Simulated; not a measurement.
**Strain and the band edges of CeO2**

Wanted: volume and shear deformation potentials of CeO2, with elastic constants from the same runs. The cell was relaxed beforehand at this level; its volume lies 3.2 % under that of the starting entry.

Calculated with an electronic-structure code; DFT PBEsol, scalar-relativistic, plane waves, PAW; PAW set soft_1.

### 1. Starting point

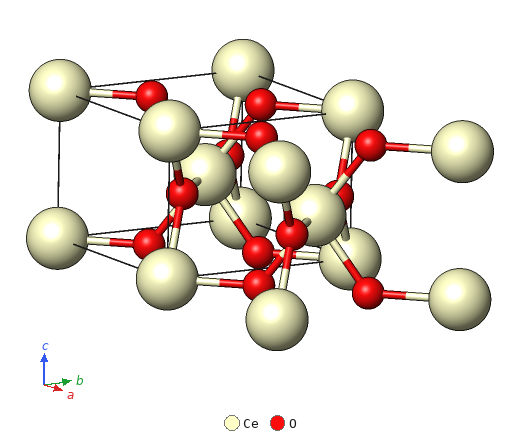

The starting structure, seen slightly off an axis (cerium light yellow, oxygen red). 2×1×1 cells are drawn. Some periodic images of atoms are drawn too.

### 2. Tighter thresholds

The runs that follow take small differences, which need a base closer to rest than an ordinary relaxation gives.

The input, input.yaml:

```yaml
crystal:
  lattice:
    - [5.0760036281, 0.0, 0.0]
    - [0.0, 5.0760036281, 0.0]
    - [0.0, 0.0, 3.6034853141]
  atoms:
    - { symbol: Ce, position: [0.5, 0.5, 0.5] }
    - { symbol: Ce, position: [0.0, 0.0, 0.0] }
    - { symbol: O, position: [0.8129883974, 0.1870116026, 0.5] }
    - { symbol: O, position: [0.1870116026, 0.8129883974, 0.5] }
    - { symbol: O, position: [0.3129883974, 0.3129883974, 0.0] }
    - { symbol: O, position: [0.6870116026, 0.6870116026, 0.0] }
kpoints:
  mp_grid: { grid: [6, 6, 6] }
hamiltonian:
  xc: pbesol
  pseudopotentials: { kind: paw, paw: { folder: soft_1 }, xc_functional: pbe }
scf:
  occupations: { method: fixed }
output:
  forces: true
  stress: true
  eigenvalues: true
basis:
  ecutwfc: 600.0
relax:
  adjacent_minimum: "off"
  f_tol: 0.001
  max_steps: 60
  cell: { stress_tol: 0.01 }
```

On the command line:

```sh
$ dft run input.yaml --threads 4 --pin off --max-ram 16384MiB --backend cpu --events-out ev --progress --plain --runs-dir out
```

Numbers of over 12 decimals in the logs are rounded to 6 here.

The log of the run:

```text
Engine: dft, aarch64-unknown-linux-gnu
Pseudopotentials: kind: paw
Pseudopotential: Ce, paw, valence charge 12, recommended cutoff 420 eV (normal), soft_1/Ce.paw
Pseudopotential: O, paw, valence charge 6, recommended cutoff 420 eV (normal), soft_1/O.paw
Functional definition: PBEsol
  exchange = pbesol_x
  correlation = pbesol_c
Crystal: 6 atoms, lattice volume = 92.847 Å³
[...]
cell:  # Å, volume = 92.8515 Å³
    - [5.075746, 0.0, 0.0]
    - [0.0, 5.075746, 0.0]
    - [0.0, 0.0, 3.604037]
  atoms:
    - { symbol: Ce, position: [0.5, 0.5, 0.5] }
    - { symbol: Ce, position: [0, 0, 0.0] }
    - { symbol: O, position: [0.813003, 0.186997, 0.5] }
    - { symbol: O, position: [0.186997, 0.813003, 0.5] }
    - { symbol: O, position: [0.313003, 0.313003, 0.0] }
    - { symbol: O, position: [0.686997, 0.686997, 0.0] }
[key lines of the parts left out:]
SCF converged after 5 iterations
Free energy (F): -15223.193962 eV
Fermi energy:    8.046824 eV
P = ⅓ Tr σ = -0.0003 GPa (-0.003 kbar)
```

Run time: 16 s. Hardware: 4 threads of Arm Neoverse V2, shared host; peak memory 0.54 GiB.

Little changed from the start: no atom moved by 0.005 Å and no cell edge by 0.1 %.

A gap read on the k-mesh alone can miss the band edges.

Numbers from this step:

- free energy: -15223.1940 eV
- pressure: -3.10e-4 GPa
- energy per atom: -2537.1990 eV
- volume per atom: 15.48 Å³/atom
- VBM k: 0, 0, 0
- CBM k: -0.5, -0.5, 0
- gap on the ground-state mesh: 2.095 eV
- direct gap on the ground-state mesh: 2.198 eV

### 3. Curvature at the band edges

Central differences along 13 directions give the curvature at each extremum. Two step lengths are used, which the caption names.

The input, input.yaml:

```yaml
crystal:
  lattice:
    - [5.0757457806, 0.0, 0.0]
    - [0.0, 5.0757457806, 0.0]
    - [0.0, 0.0, 3.604037437]
  atoms:
    - { symbol: Ce, position: [0.5, 0.5, 0.5] }
    - { symbol: Ce, position: [0.0, 0.0, 0.0] }
    - { symbol: O, position: [0.8130031678, 0.1869968322, 0.5] }
    - { symbol: O, position: [0.1869968322, 0.8130031678, 0.5] }
    - { symbol: O, position: [0.3130031678, 0.3130031678, 0.0] }
    - { symbol: O, position: [0.6869968322, 0.6869968322, 0.0] }
kpoints:
  mp_grid: { grid: [6, 6, 6] }
hamiltonian:
  xc: pbesol
  pseudopotentials: { kind: paw, paw: { folder: soft_1 }, xc_functional: pbe }
scf:
  occupations: { method: gaussian, width: 0.01 }
  n_extra_bands: 12
output:
  eigenvalues: true
  eigenstates:
    kpoints:
      - [-0.5, -0.5, 0.0]
      - [-0.49353736, -0.5, 0.0]
      - [-0.5, -0.49353736, 0.0]
      - [-0.5, -0.5, 0.004588803]
      - [-0.495430223, -0.495430223, 0.0]
      - [-0.495430223, -0.504569777, 0.0]
      - [-0.495430223, -0.5, 0.003244774]
      - [-0.495430223, -0.5, -0.003244774]
      [... 204 more points cut here ...]
basis:
  ecutwfc: 600.0
checkpoint:
  read: start.run
  write: ck
  compress: false
  write_wavefunctions: false
  write_every: 100000
```

The log of the run:

```text
Warning: checkpoint.read: basis.xc_grid differs: saved 2, current 1 (points along each axis for each point of the dense box; where the key is left out runs that use forces, runs that use the stress, dielectric runs by a finite field, finite-displacement phonons, runs of phonons.displacement_patterns under a GGA or a meta-GGA, phonons by method: dfpt, dielectric runs by the response, runs on support functions, runs on [...]
[...]
--- Band table (eV; the first three rows and the last of 40) ---
  k-point 0: bands = [... 20 lower, 7.6159, 7.6159, 7.7573, 8.0468, 10.2444, 10.2444, 10.2762, 10.3958, ... 8 higher]
  k-point 1: bands = [... 20 lower, 7.4125, 7.7026, 7.7026, 7.7882, 10.2644, 10.2644, 10.3892, 10.4186, ... 8 higher]
  k-point 2: bands = [... 20 lower, 7.1195, 7.1567, 7.8921, 7.8921, 10.3096, 10.3096, 10.3458, 10.4328, ... 8 higher]
  k-point 39: bands = [... 20 lower, 7.3908, 7.3908, 7.5977, 7.5977, 10.2652, 10.2652, 10.3113, 10.3113, ... 8 higher]
[key lines of the parts left out:]
SCF converged after 2 iterations
Free energy (F): -15223.193987 eV
Fermi energy:    9.094091 eV
```

Run time: 12 s. Hardware: 4 threads; peak memory 0.77 GiB; 45 s of CPU time.

This step gave:

| Property | Result |
| --- | --- |
| gap | 2.095 eV |
| least direct gap at the extrema | 2.197 eV |

Principal masses from central differences at 0.008 and 0.03 1/Å; none where several bands meet, where no mass tensor could be fitted or where the gap at the point is too small for a parabola. Band extrema:

```tsv
band	point	k1	k2	k3	valleys in the zone	degeneracy	E - E_VBM (eV)	direct gap there (eV)	m1 (m_e)	m2 (m_e)	m3 (m_e)	DOS mass of one valley (m_e)	conductivity mass (m_e)	non-parabolicity (1/eV)
conduction	M	-0.5	-0.5	0	1	2	2.095	2.66	-	-	-	-	-	-
conduction	R	0	-0.5	-0.5	2	2	2.207	2.57	-	-	-	-	-	-
valence	Γ	0	0	0	1	1	0	2.197	1.16	2.11	2.11	1.73	1.66	-
valence	Z	0	0	-0.5	1	2	-0.071	2.362	-	-	-	-	-	-
```

The refined gap is 2.095 eV, within a few meV of the value on the ground-state mesh. Spin–orbit coupling is left out, and with these heavy atoms it can move the edges and change the masses.

### 4. Strained cell: uniform, +0.5 %

Uniform scaling of the cell gives the volume potentials and the stiffness against it.

The cell differs from the one that the last finished run ended in (a 5.076 → 5.101 Å, b 5.076 → 5.101 Å, c 3.604 → 3.622 Å).

The input, input.yaml:

```yaml
crystal:
  lattice:
    - [5.1011245095, 0.0, 0.0]
    - [0.0, 5.1011245095, 0.0]
    - [0.0, 0.0, 3.6220576242]
  atoms:
    - { symbol: Ce, position: [0.5, 0.5, 0.5] }
    - { symbol: Ce, position: [0.0, 0.0, 0.0] }
    - { symbol: O, position: [0.8130031678, 0.1869968322, 0.5] }
    - { symbol: O, position: [0.1869968322, 0.8130031678, 0.5] }
    - { symbol: O, position: [0.3130031678, 0.3130031678, 0.0] }
    - { symbol: O, position: [0.6869968322, 0.6869968322, 0.0] }
kpoints:
  mp_grid: { grid: [4, 4, 6] }
hamiltonian:
  xc: pbesol
  pseudopotentials: { kind: paw, paw: { folder: soft_1 }, xc_functional: pbe }
scf:
  occupations: { method: gaussian, width: 0.01 }
  n_extra_bands: 9
output:
  forces: true
  stress: true
  eigenvalues: true
  eigenstates:
    kpoints: [[0.5, 0.5, 0.0], [0.0, 0.5, 0.5], [0.5, 0.0, 0.5], [0.0, 0.0, 0.0]]
  write_potential: true
  volumetric_format: npy
basis:
  ecutwfc: 600.0
relax:
  adjacent_minimum: "off"
  f_tol: 0.002
  max_steps: 30
```

The log of the run:

```text
[...]
--- Relaxed structure (3 steps of the walk, 3 accepted, 0 SCFs on fresh bases) ---
  F+E_penalty+E_count = -15223.18400929 eV   max|allowed force component| = 2.894e-5 eV/Å
  atoms:
    - { symbol: Ce, position: [0.500000, 0.500000, 0.5] }
    - { symbol: Ce, position: [0, 0, 0] }
    - { symbol: O, position: [0.813270, 0.186730, 0.5] }
    - { symbol: O, position: [0.186730, 0.813270, 0.5] }
    - { symbol: O, position: [0.313270, 0.313270, 0] }
    - { symbol: O, position: [0.686730, 0.686730, 0] }
[key lines of the parts left out:]
SCF converged after 5 iterations
Free energy (F): -15223.184009 eV
Fermi energy:    8.875720 eV
P = ⅓ Tr σ = -2.2473 GPa (-22.473 kbar)
```

The job ended after 6.2 s (4 threads; peak memory 0.52 GiB; 23 s of CPU time).

Hardly anything moved in the relaxation; the energy changed by under 0.2 meV an atom.

From the run's Fermi level; bands 1 to 24 are filled. Levels at the listed points:

```tsv
k1	k2	k3	band 22 (eV)	band 23 (eV)	band 24 (eV)	band 25 (eV)	band 26 (eV)	band 27 (eV)
0.5	0.5	0	-1.607	-1.595	-1.595	1.009	1.009	1.203
0	0.5	0.5	-1.739	-1.429	-1.429	1.117	1.117	1.136
0.5	0	0.5	-1.739	-1.429	-1.429	1.117	1.117	1.136
0	0	0	-1.473	-1.337	-1.009	1.107	1.107	1.141
```

The pressure is -2.25 GPa.

### 5. Strained cell: uniform, -0.5 %

The same strain reversed: the difference of the two runs gives the linear term.

The cell differs from the one that the last finished run ended in (a 5.101 → 5.050 Å, b 5.101 → 5.050 Å, c 3.622 → 3.586 Å).

Edit input.yaml of step 4 so:

```diff
@@ -2,5 +2,5 @@
   lattice:
-    - [5.1011245095, 0.0, 0.0]
-    - [0.0, 5.1011245095, 0.0]
-    - [0.0, 0.0, 3.6220576242]
+    - [5.0503670517, 0.0, 0.0]
+    - [0.0, 5.0503670517, 0.0]
+    - [0.0, 0.0, 3.5860172498]
   atoms:
```

The log of the run:

```text
[...]
Crystal: 6 atoms, lattice volume = 91.466 Å³
Basis set: ecut = 600 eV, 3043 PW (Γ), exchange–correlation on 90×90×60 points (8 copies of the dense FFT grid, shifted against one another)
Bands: 33, of which v1, the nominal top of the filled ones, is band 24 counted from 1 (23 counted from 0)
Symmetry: 16 space group operations
[...]
--- Relaxed structure (3 steps of the walk, 3 accepted, 0 SCFs on fresh bases) ---
  F+E_penalty+E_count = -15223.18367946 eV   max|allowed force component| = 9.329e-6 eV/Å
  atoms:
    - { symbol: Ce, position: [0.5, 0.5, 0.500000] }
    - { symbol: Ce, position: [0, 0, 0.0] }
    - { symbol: O, position: [0.812732, 0.187268, 0.500000] }
    - { symbol: O, position: [0.187268, 0.812732, 0.500000] }
    - { symbol: O, position: [0.312732, 0.312732, 0.0] }
    - { symbol: O, position: [0.687268, 0.687268, 0.0] }
[key lines of the parts left out:]
SCF converged after 5 iterations
Free energy (F): -15223.183679 eV
Fermi energy:    9.316808 eV
P = ⅓ Tr σ = 2.4109 GPa (24.109 kbar)
```

It took 6.2 s on 4 threads; peak memory 0.52 GiB; 23 s of CPU time.

Hardly anything moved in the relaxation; the energy changed by under 0.2 meV an atom.

From the run's Fermi level; bands 1 to 24 are filled. Levels at the listed points:

```tsv
k1	k2	k3	band 22 (eV)	band 23 (eV)	band 24 (eV)	band 25 (eV)	band 26 (eV)	band 27 (eV)
0.5	0.5	0	-1.634	-1.631	-1.631	1.087	1.087	1.302
0	0.5	0.5	-1.761	-1.388	-1.388	1.203	1.203	1.22
0.5	0	0.5	-1.761	-1.388	-1.388	1.203	1.203	1.22
0	0	0	-1.482	-1.336	-1.086	1.195	1.195	1.225
```

The pressure is 2.41 GPa.

### 6. Strained cell: along x, +0.5 %

A stretch along x gives the potentials and stresses for that axis.

The cell differs from the one that the last finished run ended in (a 5.050 → 5.101 Å, b 5.050 → 5.076 Å, c 3.586 → 3.604 Å).

Edit input.yaml of step 5 so:

```diff
@@ -2,5 +2,5 @@
   lattice:
-    - [5.0503670517, 0.0, 0.0]
-    - [0.0, 5.0503670517, 0.0]
-    - [0.0, 0.0, 3.5860172498]
+    - [5.1011245095, 0.0, 0.0]
+    - [0.0, 5.0757457806, 0.0]
+    - [0.0, 0.0, 3.604037437]
   atoms:
```

The log of the run:

```text
[...]
Crystal: 6 atoms, lattice volume = 93.316 Å³
Basis set: ecut = 600 eV, 3131 PW (Γ), exchange–correlation on 90×90×60 points (8 copies of the dense FFT grid, shifted against one another)
Bands: 33, of which v1, the nominal top of the filled ones, is band 24 counted from 1 (23 counted from 0)
Symmetry: 8 space group operations
[...]
--- Relaxed structure (3 steps of the walk, 3 accepted, 0 SCFs on fresh bases) ---
  F+E_penalty+E_count = -15223.19297268 eV   max|allowed force component| = 1.214e-3 eV/Å
  atoms:
    - { symbol: Ce, position: [0.500000, 0.500000, 0.5] }
    - { symbol: Ce, position: [0, 0, 0] }
    - { symbol: O, position: [0.812073, 0.185820, 0.5] }
    - { symbol: O, position: [0.187927, 0.814180, 0.5] }
    - { symbol: O, position: [0.312073, 0.314180, 0] }
    - { symbol: O, position: [0.687927, 0.685820, 0] }
[key lines of the parts left out:]
SCF converged after 7 iterations
Free energy (F): -15223.192973 eV
Fermi energy:    9.019960 eV
P = ⅓ Tr σ = -0.6497 GPa (-6.497 kbar)
```

Run time: 9.2 s. Hardware: 4 threads; peak memory 0.54 GiB; 35 s of CPU time.

Step by step:

```tsv
step	energy less that of the first step (eV)	largest force component (eV/Å)
1	0.0000	0.0067
2	0.0000	0.0030
3	-0.0001	0.0012
```

Forces are held to the 8 operations that the run works with; a distortion that breaks them can't arise in this run.

Final coordinates:

```cif
data_structure
_symmetry_space_group_name_H-M 'P 1'
_symmetry_Int_Tables_number 1
_cell_length_a 5.1011
_cell_length_b 5.0757
_cell_length_c 3.6040
_cell_angle_alpha 90.000
_cell_angle_beta 90.000
_cell_angle_gamma 90.000
_cell_volume 93.32
loop_
_atom_site_label
_atom_site_type_symbol
_atom_site_fract_x
_atom_site_fract_y
_atom_site_fract_z
_atom_site_occupancy
Ce1 Ce 0.50000 0.50000 0.50000 1
Ce2 Ce 0.00000 0.00000 0.00000 1
O3 O 0.81207 0.18582 0.50000 1
O4 O 0.18793 0.81418 0.50000 1
O5 O 0.31207 0.31418 0.00000 1
O6 O 0.68793 0.68582 0.00000 1
```

From the run's Fermi level; bands 1 to 24 are filled. Levels at the listed points:

```tsv
k1	k2	k3	band 22 (eV)	band 23 (eV)	band 24 (eV)	band 25 (eV)	band 26 (eV)	band 27 (eV)
0.5	0.5	0	-1.628	-1.607	-1.607	1.036	1.036	1.236
0	0.5	0.5	-1.746	-1.406	-1.406	1.148	1.148	1.165
0.5	0	0.5	-1.736	-1.413	-1.413	1.148	1.148	1.166
0	0	0	-1.486	-1.338	-1.036	1.136	1.137	1.171
```

### 7. Strained cell: along x, -0.5 %

The opposite sign, so that central differences cancel the even orders.

The cell differs from the one that the last finished run ended in (a 5.101 → 5.050 Å).

Edit input.yaml of step 6 so:

```diff
@@ -2,3 +2,3 @@
   lattice:
-    - [5.1011245095, 0.0, 0.0]
+    - [5.0503670517, 0.0, 0.0]
     - [0.0, 5.0757457806, 0.0]
```

The log of the run:

```text
[...]
Crystal: 6 atoms, lattice volume = 92.387 Å³
Basis set: ecut = 600 eV, 3087 PW (Γ), exchange–correlation on 90×90×60 points (8 copies of the dense FFT grid, shifted against one another)
Bands: 33, of which v1, the nominal top of the filled ones, is band 24 counted from 1 (23 counted from 0)
Symmetry: 8 space group operations
[...]
--- Relaxed structure (5 steps of the walk, 5 accepted, 0 SCFs on fresh bases) ---
  F+E_penalty+E_count = -15223.19302999 eV   max|allowed force component| = 6.041e-6 eV/Å
  atoms:
    - { symbol: Ce, position: [0.5, 0.5, 0.5] }
    - { symbol: Ce, position: [0, 0, 0.0] }
    - { symbol: O, position: [0.815323, 0.189496, 0.5] }
    - { symbol: O, position: [0.184677, 0.810504, 0.5] }
    - { symbol: O, position: [0.315323, 0.310504, 0.0] }
    - { symbol: O, position: [0.684677, 0.689496, 0.0] }
[key lines of the parts left out:]
SCF converged after 6 iterations
Free energy (F): -15223.193030 eV
Fermi energy:    9.168846 eV
P = ⅓ Tr σ = 0.6510 GPa (6.510 kbar)
```

Run time: 15 s. Hardware: 4 threads; peak memory 0.55 GiB; 55 s of CPU time.

Step by step:

```tsv
step	energy less that of the first step (eV)	largest force component (eV/Å)
1	0.0000	0.0077
2	0.0000	0.0034
3	-0.0001	0.0028
4	-0.0001	0.0004
5	-0.0001	0.0000
```

The run keeps the 8 symmetry operations that it works with, so distortions that break them were not tested.

The atoms that moved most (Å):

```tsv
atom	dx	dy	dz	length
O4	-0.012	-0.013	0.000	0.017
O5	0.012	-0.013	0.000	0.017
O3	0.012	0.013	0.000	0.017
O6	-0.012	0.013	0.000	0.017
```

The relaxed structure:

```xyz
6
Lattice="5.0504 0.0000 0.0000 0.0000 5.0757 0.0000 0.0000 0.0000 3.6040" Properties=species:S:1:pos:R:3 pbc="T T T"
Ce    2.5252    2.5379    1.8020
Ce    0.0000    0.0000    0.0000
O     4.1177    0.9618    1.8020
O     0.9327    4.1139    1.8020
O     1.5925    1.5760    0.0000
O     3.4579    3.4997    0.0000
```

From the run's Fermi level; bands 1 to 24 are filled. Levels at the listed points:

```tsv
k1	k2	k3	band 22 (eV)	band 23 (eV)	band 24 (eV)	band 25 (eV)	band 26 (eV)	band 27 (eV)
0.5	0.5	0	-1.619	-1.614	-1.614	1.059	1.059	1.267
0	0.5	0.5	-1.752	-1.414	-1.414	1.172	1.172	1.19
0.5	0	0.5	-1.765	-1.405	-1.405	1.171	1.171	1.19
0	0	0	-1.467	-1.336	-1.059	1.164	1.164	1.193
```

First to last step the energy falls by 0.000 eV; the largest move, 0.017 Å, is that of O4 and 3 other atoms alike.

### 8. Strained cell: along z, +0.5 %

A stretch along z gives the potentials and stresses for that axis.

The cell differs from the one that the last finished run ended in (a 5.050 → 5.076 Å, c 3.604 → 3.622 Å).

Edit input.yaml of step 7 so:

```diff
@@ -2,5 +2,5 @@
   lattice:
-    - [5.0503670517, 0.0, 0.0]
+    - [5.0757457806, 0.0, 0.0]
     - [0.0, 5.0757457806, 0.0]
-    - [0.0, 0.0, 3.604037437]
+    - [0.0, 0.0, 3.6220576242]
   atoms:
```

The log of the run:

```text
[...]
Crystal: 6 atoms, lattice volume = 93.316 Å³
Basis set: ecut = 600 eV, 3139 PW (Γ), exchange–correlation on 90×90×60 points (8 copies of the dense FFT grid, shifted against one another)
Bands: 33, of which v1, the nominal top of the filled ones, is band 24 counted from 1 (23 counted from 0)
Symmetry: 16 space group operations
[...]
F+E_penalty+E_count = -15223.19147943 eV   max|allowed force component| = 1.327e-3 eV/Å
  atoms:
    - { symbol: Ce, position: [0.5, 0.5, 0.5] }
    - { symbol: Ce, position: [0.0, 0.0, 0.0] }
    - { symbol: O, position: [0.8130031678, 0.1869968322, 0.5] }
    - { symbol: O, position: [0.1869968322, 0.8130031678, 0.5] }
    - { symbol: O, position: [0.3130031678, 0.3130031678, 0.0] }
    - { symbol: O, position: [0.6869968322, 0.6869968322, 0.0] }
[key lines of the parts left out:]
SCF converged after 3 iterations
Free energy (F): -15223.191479 eV
Fermi energy:    9.022852 eV
P = ⅓ Tr σ = -1.0025 GPa (-10.025 kbar)
```

Run time: 4.3 s. Hardware: 4 threads; peak memory 0.49 GiB; 16 s of CPU time.

(Continued in part 2 of 2.)

[Launcher and loader lines and one remark on files are left out of these logs.]

[Logs are printed without paths, hosts, clocks, repeated set-up lines and the standing remarks that a program may print on its own settings, such as how far it seeks lower states.]

[Hosts, paths, dates, database ids (printed as entryN), source tags and the programs' standing remarks are cut or masked in the printed files.]
